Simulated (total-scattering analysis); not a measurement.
# Fcc Ag on heating

500 atoms of fcc Ag were heated step by step at zero pressure. The method: classical molecular dynamics, EAM universal-3 functions (Foiles, Baskes and Daw, Phys. Rev. B 33, 7983 (1986)). Each point is an average over 5.2 ps; the energy holds the mean potential energy and 3/2 kT of motion.

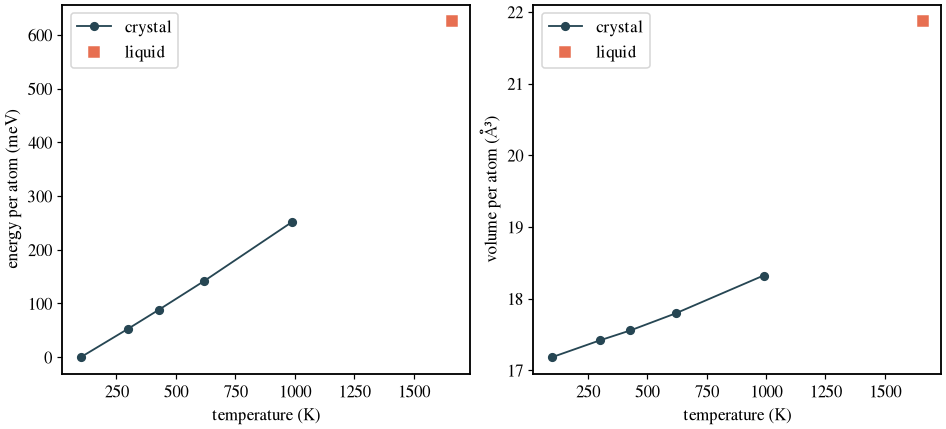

In the crystal the energy rises in a nearly straight line. Up to 430 K its slope is 3.12 k per atom (k is Boltzmann's constant). Classical mechanics gives 3 k for atoms on harmonic springs, half in motion and half in the springs: the rule of Dulong and Petit. Quantum effects, which this run leaves out, would lower it at low temperature. The volume per atom grows with it. A straight line up to 430 K means a linear expansion coefficient of 22 × 10⁻⁶ per K (a third of the relative slope of the volume). That is this potential's value, not a measured one. The crystal still holds at 990 K, and the run at 1660 K is liquid. A periodic crystal has no surface where melting could begin and overheats, so these runs only say that the potential's melting point lies below 1660 K.

Values given without a source come from calculations.

The run (LAMMPS, dynamics of 29001 steps in all, Ag, 500 atoms) took 13 s on 1 thread of Arm Neoverse V2, shared host.
